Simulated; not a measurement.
# Vibrational modes of CaSi₂

CaSi₂, hexagonal, space group P6/mmm (No. 191). Drawn are three of the zone-centre modes. The arrows give direction and relative size of each atom's displacement. Modes computed with PBEsol by linear response, at the computed lattice constants.

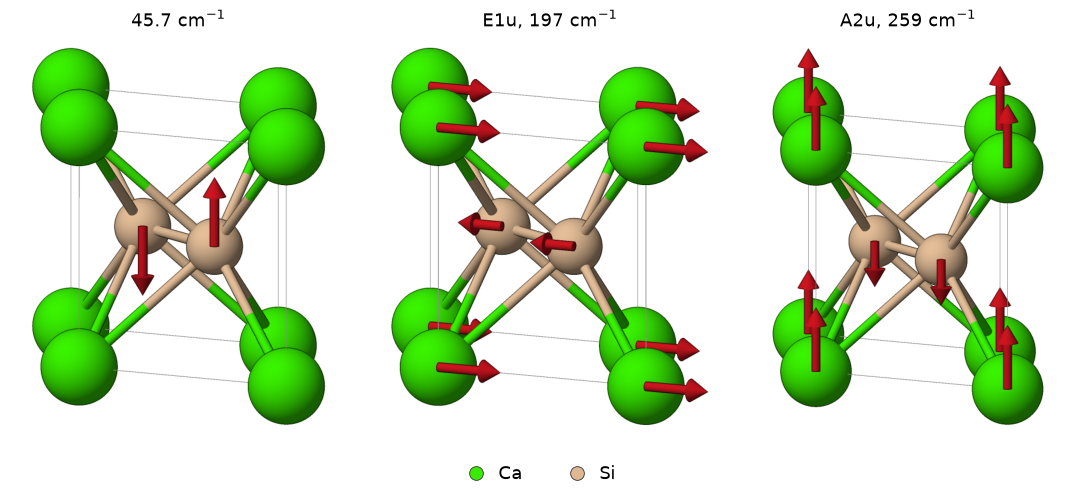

The mode at 45.7 cm⁻¹: only Si atoms move. The E1u mode at 197 cm⁻¹ is twofold, so the motion can also point elsewhere; in it Ca has 58 % of the kinetic energy. The A2u mode at 259 cm⁻¹: Ca has 58 % of the kinetic energy.

Whether CaSi₂ takes this structure at room conditions isn't tested here.

The run (DFPT phonons, PBEsol, CaSi2, 3 atoms, k-mesh 15×15×12, cutoff 420 eV) took 8.8 s on 8 threads of AMD EPYC 9R45 (Zen 5), shared host.
